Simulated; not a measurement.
# C₄H₃F₅: single points with varied inputs

How do the results and run time of C₄H₃F₅ respond when the settings are drawn wide?

Computed with an electronic-structure code, Gaussian basis. Level: the settings change from run to run.

## (1) The relaxed structure

The geometry comes from an earlier relaxation with PBE0-D4 in a triple-zeta def2 set; it is a stationary point, not always the lowest conformer.

SMILES `FC1C(F)(F)CC1(F)F`, 12 atoms, charge 0, spin multiplicity 1.

Atoms are counted from 1 here; the program's logs count them from 0.

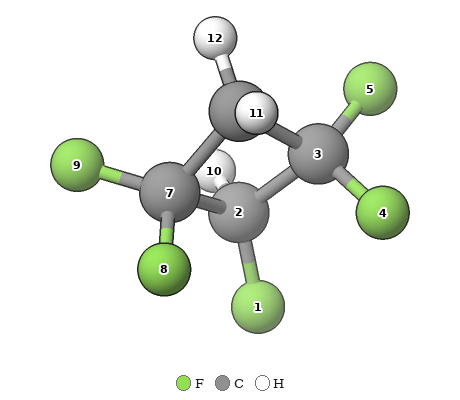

The geometry (fluorine green, carbon grey, hydrogen white); atoms are numbered from 1 in the order of the file.

## (2) BHLYP/def2-TZVP

This run has charge -1, multiplicity 2, restricted open-shell orbitals, D3(BJ) dispersion, the search for lower states set to full.

Input file in.yaml:

```yaml
crystal:
  periodic: [false, false, false]
  atoms:
    - {symbol: F, position_ang: [0.803122, 0.782231, 1.949444]}
    - {symbol: C, position_ang: [-0.063627, 0.490648, 0.960803]}
    - {symbol: C, position_ang: [-0.129070, -0.962963, 0.453054]}
    - {symbol: F, position_ang: [0.987848, -1.656487, 0.730714]}
    - {symbol: F, position_ang: [-1.181308, -1.686680, 0.874548]}
    - {symbol: C, position_ang: [-0.177983, -0.459478, -0.993370]}
    - {symbol: C, position_ang: [0.306418, 0.899917, -0.478169]}
    - {symbol: F, position_ang: [1.628061, 1.082136, -0.638279]}
    - {symbol: F, position_ang: [-0.322765, 1.985888, -0.961308]}
    - {symbol: H, position_ang: [-1.068564, 0.848017, 1.205749]}
    - {symbol: H, position_ang: [0.489838, -0.963170, -1.688681]}
    - {symbol: H, position_ang: [-1.194972, -0.415258, -1.380506]}
basis:
  gaussian: {orbitals: def2-TZVP}
total_charge: -1
magnetization: {spin_polarized: false, initial_magnetization: 1}
hamiltonian: {xc: {name: BHLYP}, dispersion: d3bj}
scf: {lower_state_search: full}
output: {forces: true}
```

Launch:

```bash
dft run in.yaml --threads 2 --pin off --events-out ev --progress --plain --max-ram 32768MiB --backend cuda --devices 0, --max-vram 18GiB
```

What it wrote, cut to the lines that bear on the results:

```text
Functional definition: BHLYP
  name "BHLYP"
  cite "Becke, J. Chem. Phys. 98, 1372 (1993) doi:10.1063/1.464304"
  cite "Becke, Phys. Rev. A 38, 3098 (1988) doi:10.1103/PhysRevA.38.3098"
  cite "Lee, Yang & Parr, Phys. Rev. B 37, 785 (1988) doi:10.1103/PhysRevB.37.785"
[...]
1891 factors; their error is unknown
[...]
mean field -17778.09952560 eV, -653.3331071371 hartree, gradient 1.4e-5 eV, S^2 0.750000; 8 other end points of the search recorded, 0 dependent functions left out
[...]
reference -17778.09968650 eV, -653.3331130502 hartree; 37, 36 occupied and 260, 261 virtual orbitals, 1891 factors
Total energy: -17778.42225122 eV, -653.3449670849 hartree
Atom 0 at     0.803122     0.782231     1.949444 Å, force     0.715555     0.564764     1.464423 eV/Å
Atom 1 at    -0.063627     0.490648     0.960803 Å, force    -0.364824    -1.873459    -3.918402 eV/Å
Atom 2 at    -0.129070    -0.962963     0.453054 Å, force    -0.198586     4.087410    -1.158932 eV/Å
Atom 3 at     0.987848    -1.656487     0.730714 Å, force     0.885694    -1.800799     0.619914 eV/Å
Atom 4 at    -1.181308    -1.686680     0.874548 Å, force    -0.220239    -0.796767     0.267081 eV/Å
Atom 5 at    -0.177983    -0.459478    -0.993370 Å, force     0.936832     0.631618     1.701643 eV/Å
Atom 6 at     0.306418     0.899917    -0.478169 Å, force    -1.854504    -2.996073     2.381984 eV/Å
Atom 7 at     1.628061     1.082136    -0.638279 Å, force     1.567955     1.117692    -0.838991 eV/Å
Atom 8 at    -0.322765     1.985888    -0.961308 Å, force     0.131624     0.708389    -0.485321 eV/Å
Atom 9 at    -1.068564     0.848017     1.205749 Å, force    -0.727408     0.602088     0.864283 eV/Å
Atom 10 at     0.489838    -0.963170    -1.688681 Å, force    -0.010782    -0.196493    -0.398119 eV/Å
Atom 11 at    -1.194972    -0.415258    -1.380506 Å, force    -0.861317    -0.048371    -0.499562 eV/Å
Dipole moment:     0.253444    -0.238125    -0.357837 e Å
```

It took 32 s on 1 × H100 (card shared with other runs) with 2 threads of AMD EPYC 7R13, shared host; peak host memory 0.93 GiB.

Largest force 4.359 eV/Å.

## (3) r2SCAN0/STO-3G

Set apart from the defaults: charge +1, multiplicity 2, D3(BJ) with three-body dispersion.

in.yaml, as its differences from that of step 2:

```diff
@@ -16,7 +16,6 @@
 basis:
-  gaussian: {orbitals: def2-TZVP}
-total_charge: -1
-magnetization: {spin_polarized: false, initial_magnetization: 1}
-hamiltonian: {xc: {name: BHLYP}, dispersion: d3bj}
-scf: {lower_state_search: full}
+  gaussian: {orbitals: STO-3G}
+total_charge: 1
+magnetization: {spin_polarized: true, initial_magnetization: 1}
+hamiltonian: {xc: {name: r2SCAN0}, dispersion: d3bjatm}
 output: {forces: true}
```

Launch:

```bash
dft run in.yaml --threads 2 --pin off --events-out ev --progress --plain --max-ram 32768MiB --backend cpu
```

What it wrote, cut to the lines that bear on the results:

```text
Functional definition: r2SCAN0
  name "r2SCAN0"
  cite "Bursch, Neugebauer, Ehlert & Grimme, J. Chem. Phys. 156, 134105 (2022) doi:10.1063/5.0086040"
  cite "Furness, Kaplan, Ning, Perdew & Sun, J. Phys. Chem. Lett. 11, 8208 (2020) doi:10.1021/acs.jpclett.0c02405"
  cite "Furness, Kaplan, Ning, Perdew & Sun, J. Phys. Chem. Lett. 11, 9248 (2020) doi:10.1021/acs.jpclett.0c03077"
  parent r2scan
[...]
708 factors; integrals over basis functions are off by at most 3.3e-5 eV
[...]
mean field -17518.08286109 eV, -643.7776709620 hartree, gradient 5.4e-5 eV, S^2 0.753260; 2 other end points of the search recorded, 0 dependent functions left out
[...]
reference -17518.08286435 eV, -643.7776710819 hartree; 36, 35 occupied and 12, 13 virtual orbitals, 708 factors
Total energy: -17518.15883809 eV, -643.7804630653 hartree
[...]
Atom 2 at    -0.129070    -0.962963     0.453054 Å, force    -0.213870    -3.057116    -0.576604 eV/Å
Atom 3 at     0.987848    -1.656487     0.730714 Å, force     1.805913    -0.832315     0.482161 eV/Å
Atom 4 at    -1.181308    -1.686680     0.874548 Å, force    -1.460206    -0.423490     0.663884 eV/Å
Atom 5 at    -0.177983    -0.459478    -0.993370 Å, force    -0.706210    -0.730166    -1.790932 eV/Å
Atom 6 at     0.306418     0.899917    -0.478169 Å, force     0.796414     1.264551    -2.736934 eV/Å
Atom 7 at     1.628061     1.082136    -0.638279 Å, force     2.039291     0.166001    -0.016881 eV/Å
Atom 8 at    -0.322765     1.985888    -0.961308 Å, force    -1.067146     1.257892    -0.176612 eV/Å
Atom 9 at    -1.068564     0.848017     1.205749 Å, force    -0.931999     0.312256     0.188806 eV/Å
Atom 10 at     0.489838    -0.963170    -1.688681 Å, force     0.237699    -0.230240    -0.349426 eV/Å
Atom 11 at    -1.194972    -0.415258    -1.380506 Å, force    -0.384318    -0.037706    -0.255157 eV/Å
Dipole moment:    -0.303971     0.020667    -0.100809 e Å
```

Wall time 6 s (2 threads of AMD EPYC 7R13, shared host); peak memory 0.29 GiB.

Largest force 4.485 eV/Å, ⟨S²⟩ 0.753.

## (4) PBE0-DH/cc-pVTZ

This run has the search for lower states set to full.

in.yaml, as its differences from that of step 3:

```diff
@@ -16,6 +16,4 @@
 basis:
-  gaussian: {orbitals: STO-3G}
-total_charge: 1
-magnetization: {spin_polarized: true, initial_magnetization: 1}
-hamiltonian: {xc: {name: r2SCAN0}, dispersion: d3bjatm}
-output: {forces: true}
+  gaussian: {orbitals: cc-pVTZ}
+hamiltonian: {xc: {name: PBE0-DH}}
+scf: {lower_state_search: full}
```

Launch:

```bash
dft run in.yaml --threads 2 --pin off --events-out ev --progress --plain --max-ram 32768MiB --backend cuda --devices 0, --max-vram 18GiB
```

What it wrote, cut to the lines that bear on the results:

```text
Functional definition: PBE0-DH
  name "PBE0-DH"
  cite "Brémond & Adamo, J. Chem. Phys. 135, 024106 (2011) doi:10.1063/1.3604569"
  cite "Perdew, Burke & Ernzerhof, Phys. Rev. Lett. 77, 3865 (1996) doi:10.1103/PhysRevLett.77.3865"
[...]
1907 factors; integrals over basis functions are off by at most 1.0e-3 eV
[...]
mean field -17761.60829062 eV, -652.7270654297 hartree, gradient 2.4e-6 eV, S^2 0.000000; 0 other end points of the search recorded, 0 dependent functions left out
9 core orbitals not correlated: weight in the atoms' cores, before any rotation towards them, 1.000 or more for the frozen orbitals, at most 0.000 for the correlated occupied ones
reference -17761.60830365 eV, -652.7270659085 hartree; 27, 27 occupied and 276, 276 virtual orbitals, 1907 factors
second order -61.33872271 eV of doubles, -0.00000000 eV of singles
Total energy: -17769.27564398 eV, -653.0088354688 hartree
```

It took 9 s on 1 × H100 (card shared with other runs) with 2 threads of AMD EPYC 7R13, shared host; peak host memory 1.4 GiB.

## (5) PBEsol/def2-mTZVPP

This run has charge -1, multiplicity 2, density fitting with def2-universal-jkfit, D4 dispersion.

in.yaml, as its differences from that of step 4:

```diff
@@ -16,4 +16,6 @@
 basis:
-  gaussian: {orbitals: cc-pVTZ}
-hamiltonian: {xc: {name: PBE0-DH}}
-scf: {lower_state_search: full}
+  gaussian: {orbitals: def2-mTZVPP, fitting: {mean_field: def2-universal-jkfit}}
+total_charge: -1
+magnetization: {spin_polarized: true, initial_magnetization: 1}
+hamiltonian: {xc: {name: PBEsol}, dispersion: d4}
+output: {forces: true}
```

Launch:

```bash
dft run in.yaml --threads 2 --pin off --events-out ev --progress --plain --max-ram 32768MiB --backend cpu
```

What it wrote, cut to the lines that bear on the results:

```text
Functional definition: PBEsol
  name "PBEsol"
  cite "Perdew et al., Phys. Rev. Lett. 100, 136406 (2008) doi:10.1103/PhysRevLett.100.136406"
  cite "Perdew, Burke & Ernzerhof, Phys. Rev. Lett. 77, 3865 (1996) doi:10.1103/PhysRevLett.77.3865"
  parent pbesol
[...]
739 factors; integrals over basis functions are off by at most 1.6e0 eV
[...]
mean field -17710.65773706 eV, -650.8546671219 hartree, gradient 2.0e-5 eV, S^2 0.750712; 5 other end points of the search recorded, 0 dependent functions left out
[...]
reference -17710.65777198 eV, -650.8546684053 hartree; 37, 36 occupied and 174, 175 virtual orbitals, 739 factors
Total energy: -17710.75350278 eV, -650.8581864473 hartree
Atom 0 at     0.803122     0.782231     1.949444 Å, force     2.198622     0.965367     2.959375 eV/Å
Atom 1 at    -0.063627     0.490648     0.960803 Å, force    -1.922052    -1.760256    -4.420184 eV/Å
Atom 2 at    -0.129070    -0.962963     0.453054 Å, force    -0.338930     5.208475    -1.694690 eV/Å
Atom 3 at     0.987848    -1.656487     0.730714 Å, force     2.101846    -2.559048     0.898602 eV/Å
Atom 4 at    -1.181308    -1.686680     0.874548 Å, force    -1.334208    -1.602206     0.702369 eV/Å
Atom 5 at    -0.177983    -0.459478    -0.993370 Å, force     0.326026     0.691054     1.534896 eV/Å
Atom 6 at     0.306418     0.899917    -0.478169 Å, force    -2.480863    -3.954025     2.885492 eV/Å
Atom 7 at     1.628061     1.082136    -0.638279 Å, force     3.003898     1.299640    -1.030292 eV/Å
Atom 8 at    -0.322765     1.985888    -0.961308 Å, force    -0.522359     1.870622    -1.033640 eV/Å
Atom 9 at    -1.068564     0.848017     1.205749 Å, force    -0.734075     0.683858     1.024744 eV/Å
Atom 10 at     0.489838    -0.963170    -1.688681 Å, force     0.635346    -0.699588    -1.102381 eV/Å
Atom 11 at    -1.194972    -0.415258    -1.380506 Å, force    -0.933253    -0.143893    -0.724291 eV/Å
Dipole moment:    -0.190053    -0.155036    -0.399023 e Å
```

Run time: 23 s. Hardware: 2 threads of AMD EPYC 7R13, shared host; peak memory 0.44 GiB.

Largest force 5.488 eV/Å, ⟨S²⟩ 0.751.

## (6) wPBEh/x2c-TZVPPall

Set apart from the defaults: unrestricted orbitals, the search for lower states set to light.

in.yaml, as its differences from that of step 5:

```diff
@@ -16,6 +16,5 @@
 basis:
-  gaussian: {orbitals: def2-mTZVPP, fitting: {mean_field: def2-universal-jkfit}}
-total_charge: -1
-magnetization: {spin_polarized: true, initial_magnetization: 1}
-hamiltonian: {xc: {name: PBEsol}, dispersion: d4}
-output: {forces: true}
+  gaussian: {orbitals: x2c-TZVPPall}
+magnetization: {spin_polarized: true, initial_magnetization: 0}
+hamiltonian: {xc: {name: wPBEh}}
+scf: {lower_state_search: light}
```

Launch:

```bash
dft run in.yaml --threads 2 --pin off --events-out ev --progress --plain --max-ram 32768MiB --backend cuda --devices 0, --max-vram 18GiB
```

What it wrote, cut to the lines that bear on the results:

```text
Functional definition: wPBEh
  name "wPBEh"
  cite "Heyd, Scuseria & Ernzerhof, J. Chem. Phys. 118, 8207 (2003) doi:10.1063/1.1564060"
  cite "Krukau, Vydrov, Izmaylov & Scuseria, J. Chem. Phys. 125, 224106 (2006) doi:10.1063/1.2404663"
  cite "Heyd & Scuseria, J. Chem. Phys. 120, 7274 (2004) doi:10.1063/1.1668634"
  cite "Ernzerhof & Perdew, J. Chem. Phys. 109, 3313 (1998) doi:10.1063/1.476928"
  cite "Perdew, Burke & Ernzerhof, Phys. Rev. Lett. 77, 3865 (1996) doi:10.1103/PhysRevLett.77.3865"
  parent pbe
[...]
1677 factors; their error is unknown
111 factors; integrals over basis functions are off by at most 2.3e-7 eV
[...]
mean field -17785.65017655 eV, -653.6105884413 hartree, gradient 7.3e-5 eV, S^2 0.000000; 0 other end points of the search recorded, 0 dependent functions left out
reference -17785.65020677 eV, -653.6105895520 hartree; 36, 36 occupied and 285, 285 virtual orbitals, 1677 factors
Total energy: -17785.65020677 eV, -653.6105895520 hartree
Relativity: scalar
```

Wall time 11 s (1 × H100 (card shared with other runs) with 2 threads of AMD EPYC 7R13, shared host); peak host memory 0.9 GiB.

⟨S²⟩ 0.000.

(Part 1 of 2 ends here.)
